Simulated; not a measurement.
**Single-point calculation of GdInCu4 (part 1 of 2)**

The run: single-point calculation of GdInCu4 (F-43m, 6 atoms in the cell). Method and program: DFT PBE, scalar-relativistic, plane waves, PAW, spin-polarised.

The structure derives from a Materials Project entry. Figures and captions count atoms from 1; the log counts them from 0 in places.

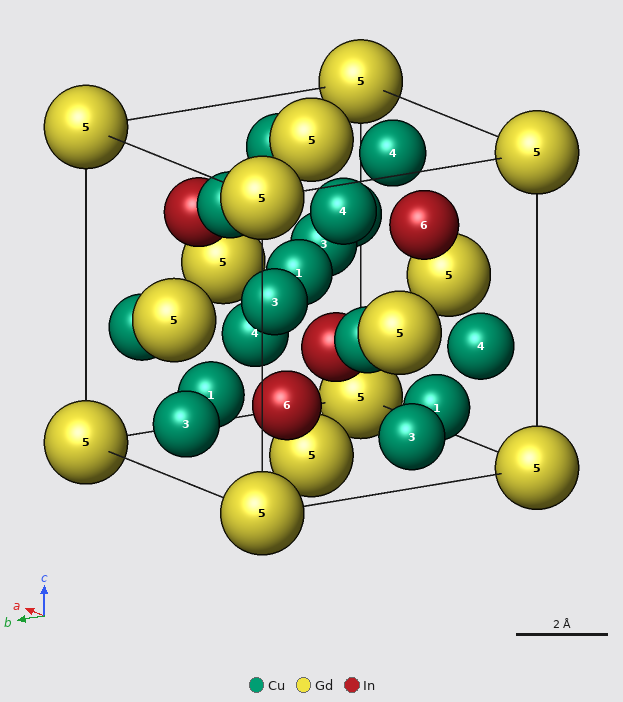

Figure 1. The structure as given in the input (spheres-only view of the cell 4 times as large as that of the calculation, set on its symmetry axes, seen at an oblique angle; atoms are numbered from 1 in the order of the input). An atom can appear more than once, as a periodic image.

Input
```yaml
crystal:
  lattice:
    - [0.0, 3.61469484, 3.61469484]
    - [3.61469484, 0.0, 3.61469484]
    - [3.61469484, 3.61469484, 0.0]
  atoms:
    - { symbol: Cu, position: [0.62451738, 0.12644786, 0.62451738] }
    - { symbol: Cu, position: [0.62451738, 0.62451738, 0.12644786] }
    - { symbol: Cu, position: [0.62451738, 0.62451738, 0.62451738] }
    - { symbol: Cu, position: [0.12644786, 0.62451738, 0.62451738] }
    - { symbol: Gd, position: [0.0, 0.0, 0.0], spin: 7.0 }
    - { symbol: In, position: [0.25, 0.25, 0.25] }
basis:
  ecutwfc: 420
kpoints:
  mp_grid: { grid: [4, 4, 4] }
hamiltonian:
  xc: pbe
scf:
  occupations: { method: gaussian, width: 0.1 }
  lower_state_search: "off"
output:
  forces: true
  stress: true
  eigenvalues: true
  populations: true
  hubbard: { sites: [{ species: Gd, l: f }] }
magnetization:
  spin_polarized: true
```

Run as:
```bash
dft run input.yaml --threads 8 --pin off --max-ram 14336MiB --backend cpu --events-out ev --progress --plain --runs-dir out
```

Output
```
Gd: projections on atomic orbitals take those of the free atom [Kr 4d10] 4f7 5s2 5p6 5d1 6s2, of charge +0.00 (hamiltonian.pseudopotentials.projection_atoms); the dataset's partial waves leave at most 2.5e-4 of an orbital's norm unspanned inside its sphere
Engine: dft, aarch64-unknown-linux-gnu
Pseudopotentials: kind: paw
Pseudopotential: Cu, paw, valence charge 19, recommended cutoff 420 eV (normal), Cu.paw
Pseudopotential: Gd, paw, valence charge 18, recommended cutoff 420 eV (normal), Gd.paw
Pseudopotential: In, paw, valence charge 13, recommended cutoff 420 eV (normal), In.paw
Functional definition: PBE
  parameter kappa = 0.804
  parameter beta = 0.06672455060314922
  exchange = pbe_x(kappa = kappa, mu = beta*pi^2/3)
  correlation = pbe_c(beta = beta)
Crystal: 6 atoms, lattice volume = 94.459 Å³
Basis set: ecut = 420 eV, 1837 PW (Γ), exchange–correlation on 72×72×72 points (8 copies of the dense FFT grid, shifted against one another)
Bands: 69, of which v1, the nominal top of the filled ones, is band 54 counted from 1 (53 counted from 0)
Symmetry: 24 space group operations
Space group: F-43m (ITA 216), of the structure as read, at distance tolerance 4.6e-5 Å
Magnetic group: BNS 216.74 (UNI 1576), of the structure as read, at distance tolerance 4.6e-5 Å
k-points: 8 of 64 (time reversal used)
Non-local potential: Cu, projectors of the file, l = 0: 3, l = 1: 2, l = 2: 3, l = 3: 1
Non-local potential: Gd, projectors of the file, l = 0: 3, l = 1: 2, l = 2: 2, l = 3: 3
Non-local potential: In, projectors of the file, l = 0: 2, l = 1: 2, l = 2: 2, l = 3: 2
PAW form: soft (Blöchl's): semilocal exchange-correlation on the pseudo side does not see the compensation charge
PAW one-centre angular grid: Cu, 590 points (default); XC on 64 Gauss nodes
PAW one-centre angular grid: Gd, 590 points (default); XC on 64 Gauss nodes
PAW one-centre angular grid: In, 590 points (default); XC on 64 Gauss nodes
Initial density: superposition of atomic densities (chi_scale 0.1, normalization cell, long waves kept (reshape's long-wave potential 0.00 eV rms))
Starting moments: Σ|m| = 7 μB on 1 of 6 sites
Initial wavefunctions: pseudopotential atomic-orbital guess
Functional: x = pbe(κ = 0.804, μ = 0.2195149727645171), c = pbe(β = 0.06672455060314922)
SCF iter   1: F=—  HF=-41468.056274 eV  |F-HF|=—  |Δ(HF+E_count)|=         —  Δρ=6.05e-1 (↑4.20e-1 ↓6.05e-1)  dr2=1.01e3  dr2_m=2.53e1  M=0.621 μB ∫|m|=1.566 μB  β_m=0.02  ethr=3.10e-3  ⟨swp⟩=5.5  Hψ=3487  notcnv=0  defer=6
Mixer restart at iter 1: flushing history
preconditioner: auto → Kerker (q_TF=auto, 2.786 Å⁻¹)  [metal: Δε(μ)=0.013 eV  Ē_g=9.634 eV  σ=0.100 eV  W_gap=0.07  n_scr=26 (ndim 8)  ℏωp=32.6 eV  f_vac=0.000  D(μ)=17.95/eV (n_scr^D=330)]
spin=Collinear: Kerker preconditioning applied to the charge; magnetization (m = ρ↑ − ρ↓) channel mixes plain (no charge-response kernel on spin).
SCF iter   2: F=—  HF=-41447.802629 eV  |F-HF|=—  |Δ(HF+E_count)|=    2.03e1  Δρ=5.43e-1 (↑3.58e-1 ↓5.43e-1)  dr2=7.89e2  dr2_m=2.20e1  M=0.797 μB ∫|m|=1.438 μB  β_m=0.03  ethr=3.10e-3  ⟨swp⟩=2.1  Hψ=1802  notcnv=0  defer=103
Mixer restart at iter 2: flushing history
SCF iter   3: F=—  HF=-41436.899888 eV  |F-HF|=—  |Δ(HF+E_count)|=    1.09e1  Δρ=2.00e-1 (↑1.88e-1 ↓2.00e-1)  dr2=5.98e1  dr2_m=1.63e1  M=6.999 μB ∫|m|=7.309 μB  β_m=0.38  ethr=3.10e-3  ⟨swp⟩=2.9  Hψ=1888  notcnv=0  defer=105
Mixer restart at iter 3: flushing history
SCF iter   4: F=—  HF=-41432.583800 eV  |F-HF|=—  |Δ(HF+E_count)|=    4.32e0  Δρ=1.41e-1 (↑1.04e-1 ↓1.41e-1)  dr2=1.47e1  dr2_m=9.33e0  M=7.149 μB ∫|m|=7.453 μB  β_m=0.16  ethr=3.10e-3  ⟨swp⟩=2.2  Hψ=2059  notcnv=0  defer=91
Mixer restart at iter 4: flushing history
SCF iter   5: F=—  HF=-41431.814304 eV  |F-HF|=—  |Δ(HF+E_count)|=   7.69e-1  Δρ=1.21e-1 (↑8.76e-2 ↓1.21e-1)  dr2=1.14e1  dr2_m=6.76e0  M=7.145 μB ∫|m|=7.381 μB  β_m=0.27  ethr=3.10e-3  ⟨swp⟩=2.0  Hψ=1330  notcnv=0  defer=98
Mixer restart at iter 5: flushing history
SCF iter   6: F=—  HF=-41430.852490 eV  |F-HF|=—  |Δ(HF+E_count)|=   9.62e-1  Δρ=9.31e-2 (↑6.58e-2 ↓9.31e-2)  dr2=7.77e0  dr2_m=3.78e0  M=7.127 μB ∫|m|=7.277 μB  β_m=0.48  ethr=3.10e-3  ⟨swp⟩=2.0  Hψ=1170  notcnv=0  defer=98
Mixer restart at iter 6: flushing history
SCF iter   7: F=—  HF=-41429.866902 eV  |F-HF|=—  |Δ(HF+E_count)|=   9.86e-1  Δρ=5.50e-2 (↑3.84e-2 ↓5.50e-2)  dr2=4.25e0  dr2_m=1.09e0  M=7.077 μB ∫|m|=7.140 μB  β_m=1.00  ethr=3.10e-3  ⟨swp⟩=2.1  Hψ=1825  notcnv=0  defer=103
SCF iter   8: F=—  HF=-41429.423610 eV  |F-HF|=—  |Δ(HF+E_count)|=   4.43e-1  Δρ=2.06e-2 (↑1.22e-2 ↓2.06e-2)  dr2=8.10e-1  dr2_m=5.16e-2  M=7.070 μB ∫|m|=7.144 μB  β_m=0.30  ethr=3.10e-3  ⟨swp⟩=2.4  Hψ=1684  notcnv=0  defer=101
Mixer restart at iter 8: flushing history
spin-set hold released at iteration 8 (site moments contracting): the magnetisation degrees of freedom join the quasi-Newton model from the next iteration; the mixer history was flushed
SCF iter   9: F=—  HF=-41430.891492 eV  |F-HF|=—  |Δ(HF+E_count)|=    1.47e0  Δρ=1.24e-2 (↑7.65e-3 ↓1.24e-2)  dr2=2.42e-1  dr2_m=2.44e-2  M=7.044 μB ∫|m|=7.111 μB  β_m=0.65  ethr=7.57e-4  ⟨swp⟩=2.2  Hψ=1901  notcnv=0  defer=109
SCF iter  10: F=—  HF=-41432.710090 eV  |F-HF|=—  |Δ(HF+E_count)|=    1.82e0  Δρ=1.62e-2 (↑1.49e-2 ↓1.62e-2)  dr2=5.96e-1  dr2_m=4.20e-3  M=7.080 μB ∫|m|=7.180 μB  β_m=0.52  ethr=2.26e-4  ⟨swp⟩=3.2  Hψ=2269  notcnv=0  defer=105
SCF iter  11: F=—  HF=-41432.437168 eV  |F-HF|=—  |Δ(HF+E_count)|=   2.73e-1  Δρ=9.11e-3 (↑7.30e-3 ↓9.11e-3)  dr2=1.79e-1  dr2_m=4.07e-3  M=7.060 μB ∫|m|=7.140 μB  β_m=0.72  ethr=2.26e-4  ⟨swp⟩=2.5  Hψ=2159  notcnv=0  defer=105
SCF iter  12: F=—  HF=-41432.425580 eV  |F-HF|=—  |Δ(HF+E_count)|=   1.16e-2  Δρ=2.23e-3 (↑1.54e-3 ↓2.23e-3)  dr2=8.82e-3  dr2_m=2.52e-4  M=7.040 μB ∫|m|=7.096 μB  β_m=0.67  ethr=1.68e-4  ⟨swp⟩=2.2  Hψ=1895  notcnv=0  defer=113
SCF iter  13: F=—  HF=-41432.410285 eV  |F-HF|=—  |Δ(HF+E_count)|=   1.53e-2  Δρ=8.28e-4 (↑4.36e-4 ↓8.28e-4)  dr2=5.67e-4  dr2_m=1.66e-4  M=7.051 μB ∫|m|=7.111 μB  β_m=0.72  ethr=8.24e-6  ⟨swp⟩=2.6  Hψ=1945  notcnv=0  defer=113
SCF iter  14: F=—  HF=-41432.411899 eV  |F-HF|=—  |Δ(HF+E_count)|=   1.61e-3  Δρ=4.75e-4 (↑3.16e-4 ↓4.75e-4)  dr2=3.54e-4  dr2_m=1.79e-5  M=7.051 μB ∫|m|=7.110 μB  β_m=0.86  ethr=5.30e-7  ⟨swp⟩=2.1  Hψ=1874  notcnv=0  defer=113
SCF iter  15: F=—  HF=-41432.412116 eV  |F-HF|=—  |Δ(HF+E_count)|=   2.17e-4  Δρ=1.46e-4 (↑8.81e-5 ↓1.46e-4)  dr2=4.24e-5  dr2_m=2.35e-6  M=7.050 μB ∫|m|=7.107 μB  β_m=0.93  ethr=3.30e-7  ⟨swp⟩=2.0  Hψ=1589  notcnv=0  defer=113
SCF iter  16: F=—  HF=-41432.412136 eV  |F-HF|=—  |Δ(HF+E_count)|=   1.99e-5  Δρ=5.89e-5 (↑5.89e-5 ↓5.31e-5)  dr2=7.61e-6  dr2_m=7.27e-8  M=7.049 μB ∫|m|=7.107 μB  β_m=0.96  ethr=3.96e-8  ⟨swp⟩=2.1  Hψ=1554  notcnv=0  defer=113
SCF iter  17: F=—  HF=-41432.412135 eV  |F-HF|=—  |Δ(HF+E_count)|=   8.96e-7  Δρ=1.34e-5 (↑1.34e-5 ↓1.29e-5)  dr2=6.40e-7  dr2_m=6.53e-9  M=7.050 μB ∫|m|=7.107 μB  β_m=0.98  ethr=7.12e-9  ⟨swp⟩=2.0  Hψ=1742  notcnv=0  defer=113
SCF iter  18: F=-41432.412135 eV  HF=-41432.412135 eV  |F-HF|=7.24e-8  |Δ(HF+E_count)|=   2.27e-8  Δρ=8.22e-6 (↑5.04e-6 ↓8.22e-6)  dr2=9.85e-8  dr2_m=8.71e-9  M=7.050 μB ∫|m|=7.107 μB  ethr=9.35e-11  ⟨swp⟩=9.8  Hψ=5575  notcnv=0
SCF 1 converged in 18 iterations: F = -41432.412135 eV  dr2 = 9.85e-8
  greatest PAW one-centre occupation: 1.000 electrons in one spin orbital (limit 2), on the Cu atom at site 2 (counted from 0), in its partial waves of l = 0
```

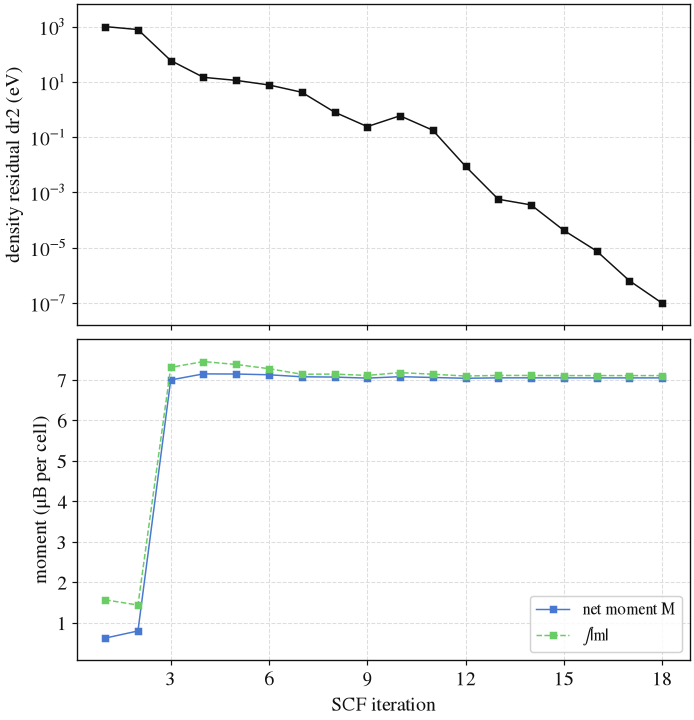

Figure 2. Convergence of the self-consistent field: density residual dr2 and magnetic moment against the SCF iteration. The residual comes down, with one marked jump up, by a factor of about 2.5, at step 10. The net moment goes from 0.6 to 7.0 μB per cell.

```
SCF converged after 18 iterations
Magnetization: 7.0496 μB (57.0248 up, 49.9752 down)
Absolute magnetization: 7.1170 μB (∫|ρ↑−ρ↓|, with the PAW one-centre terms)
Spin contamination: 0.0236 ħ² per cell (⟨S²⟩ above its minimum at these occupations)
Per-site moments (μB) at R_I (Å): [(5.5899362108304206e-5, 1.0502690199982705), (5.5899362108371406e-5, 1.0502690199982705), (5.5899362108499626e-5, 1.0502690199982705), (5.589936210889506e-5, 1.0502690199982705), (6.942882002898971, 1.2367593654771), (-0.005739098400374701, 1.2358914774442116)]
Free energy (F): -41432.412135 eV
Harris-Foulkes:  -41432.412135 eV  (|F-HF|=7.24e-8)
Internal energy: -41432.405945 eV  (E = F + TS)
E sigma→0 (E₀):  -41432.409040 eV
Entropy (-TS):   -0.006189 eV (-1.032 meV/atom)
Fermi energy:    15.891046 eV
--- Per-component energies (eV) ---
  E_band       = -1438.072642
  E_kinetic    = 1849.810494
  E_local      = -21100.820969  (includes V_loc(G=0)·N_el)
  E_nonlocal   = 2211.551960
  E_hartree    = 9315.469408
  E_xc         = -809.356428
  E_vxc        = -818.012169  (∫ρ·V_xc dr)
  E_paw        = -17253.965351  (= ΣΔE_a)
  E_vpaw       = -2211.588779  (= ΣTr[D̂ρ^β])
  E_aug_tail   = 0.001137  (compensation charges beyond the density's cutoff)
  E_ewald      = -15645.096197
  E_smearing   = -0.006189  (= −TS)
  E_closure    = -0.000000  (closes the sum)
  Σ components = -41432.412135   (vs F -41432.412135, Δ=0.00e0)
```

Timing: the PBE single point behind this (6 atoms in its input) needed 3.3 s of wall time on 8 threads of Arm Neoverse V2, with a peak memory of 0.6 GiB. The host was shared with other jobs. The program was a development build.
